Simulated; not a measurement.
**PtSe2F (slab): density, localisation and related maps**

Input file:

```
crystal:
  lattice:
    - [3.7070358133, 0.0, 0.0]
    - [-1.8535179067, 3.2103871871, 0.0]
    - [0.0, 0.0, 20.049080657]
  atoms:
    - { symbol: Se, position: [0.6666666667, 0.3333333333, 0.1995103949] }
    - { symbol: Pt, position: [0.0, 0.0, 0.2655752859] }
    - { symbol: Se, position: [0.3333333333, 0.6666666667, 0.331640177] }
    - { symbol: F, position: [0.3333333333, 1.0, 0.4712974534], spin: 1.0 }
basis:
  ecutwfc: 420
kpoints:
  mp_grid: { grid: [9, 9, 1] }
hamiltonian:
  xc: pbe
  pseudopotentials: { kind: paw, paw: { folder: soft_1 } }
  dispersion: d3bj
scf:
  occupations: { method: gaussian, width: 0.05 }
output:
  forces: true
  eigenvalues: true
  populations: true
  write_density: true
  write_potential: true
  elf: true
  volumetric_format: npy
magnetization:
  spin_polarized: true
efield:
  axis: 3
  dipole_correction: true
  ramp_width: 0.04
```

Command:

```sh
dft run input.yaml --threads 1 --pin off --max-ram 3072MiB --backend cpu --events-out ev --progress --plain --runs-dir out
```

A point of a scan over the structure, not its minimum; not relaxed (largest force 0.6 eV/Å); PAW files of the earlier set (soft_1); spin-polarised.

These are results of DFT PBE+D3(BJ), scalar-relativistic, plane waves, PAW, not measurements.

The density is the valence pseudo-density of a PAW calculation; it isn't the true density close to the nuclei.

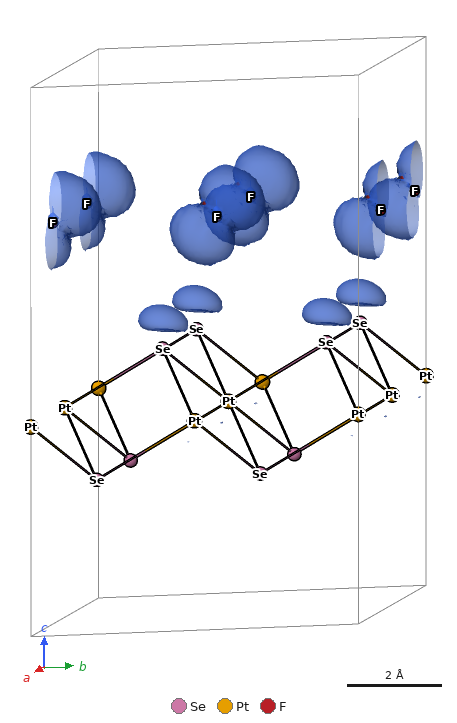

Figure 1. Isosurfaces of the spin density (up minus down) at +0.03 (blue) and −0.03 e/Å³ (red), seen slightly off an axis. Sticks mark near contacts.

Q: Describe the spin distribution.

A: The spin density sits on F: +0.8 μB in one cell of 4 atoms, with smaller moments on other sites: Se (up to +0.07 μB): a single local moment. The cell of the calculation (4 atoms) carries 1.0 μB of net spin moment.

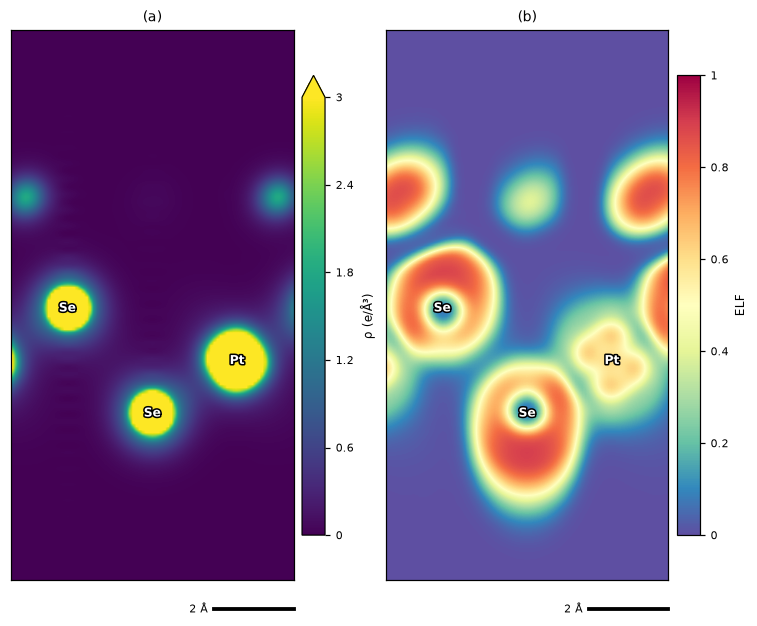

Figure 2. (a) valence electron density; (b) ELF on the (110) plane of the calculation cell, a cut from vacuum to vacuum.

Q: What do the fields say about this system?

A:
- The section cuts through Se and Pt sites.
- Atoms just off the plane (F, 0.6 Å away) can leave unmarked features too.
- Pt–Se (2.52 Å): ρ at the midpoint is about 0.57 e/Å³; the ELF is about 0.50 at the midpoint.
- The density dies away to nearly zero in the vacuum.
- The features right at Pt lie inside the PAW spheres, where the map follows smoothed inner orbitals and isn't to be read closely.

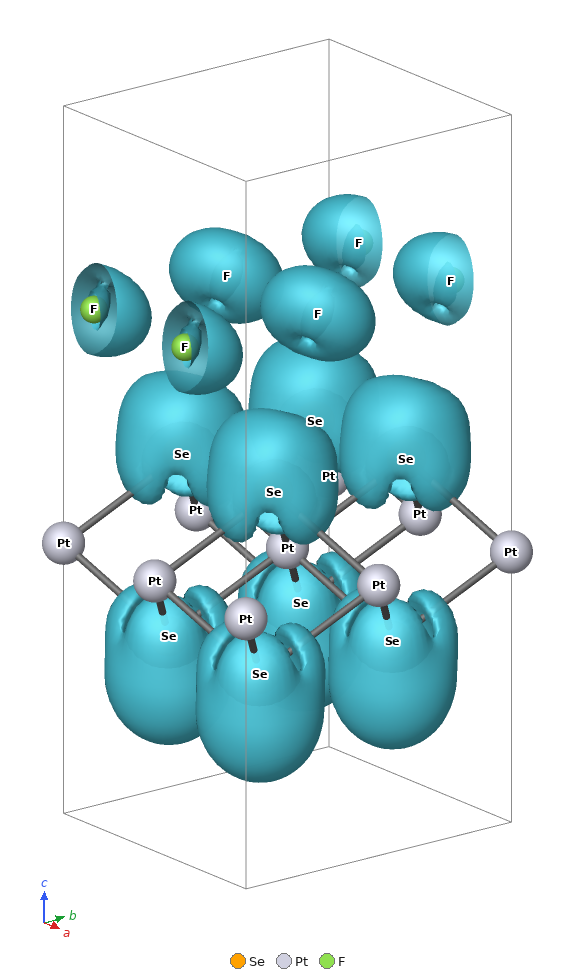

Figure 3. Isosurface of the ELF at 0.7 (cyan), seen slightly off an axis. Core shells and regions of very low density are left out. Sticks mark near contacts.

Q: Identify the bonds, lone pairs and shells in this picture.

A: The surface consists of one region wrapped around F (its valence shell) and two regions wrapped around Se (the valence shell of each), counted in one cell of 4 atoms. Counts are for one cell; the picture repeats the cell along the surface.


 Se–F (3.06 Å): the ELF is about 0.20 at the midpoint and 0.05 at its lowest between the atoms; no shared electron pair shows on this line.

A run of the PBE+D3(BJ) single point behind this (4 atoms in its input) took 2.3 min of wall time on one thread of Intel Xeon Platinum 8259CL (Skylake/Cascade Lake), with a peak memory of 0.81 GiB. The host was shared with other jobs. The program was a development build.
